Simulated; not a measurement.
# Zone-centre vibrations of ZnS

Wurtzite-2H (ZnS, space group P6₃mc, No. 186), with a = 3.738 Å and c = 6.142 Å. Zone-centre modes computed with LDA by linear response (a plane-wave cutoff of 420 eV and 9 × 9 × 4 k-points), at the computed lattice constants. Each line is drawn with a width of 12 cm⁻¹, chosen for the plot; the lines are those of transverse modes, and the longitudinal ones of polar modes lie higher.

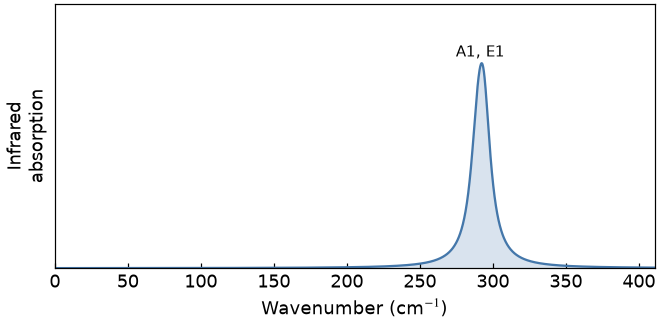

## Exercises

1. At which wavenumber is the strongest infrared line?
2. How many lines does the infrared spectrum show, counting those above 3 % of the strongest?

## Answers

1. 293.5 cm⁻¹.
2. Two, although there are 9 optical modes at the zone centre.

| frequency (cm⁻¹) | modes | infrared (strongest = 100) |
| --- | --- | --- |
| 70.6 | 2 | 0 |
| 199.8 | 1 | 0 |
| 289.4 | 1 | 56 |
| 293.5 | 2 | 100 |
| 299.2 | 2 | 0 |
| 348.9 | 1 | 0 |

Cost of the run (DFPT phonons, LDA, ZnS, 4 atoms, k-mesh 9×9×4, cutoff 420 eV): 71 s of wall time on 4 threads of Arm Neoverse V1, shared host.
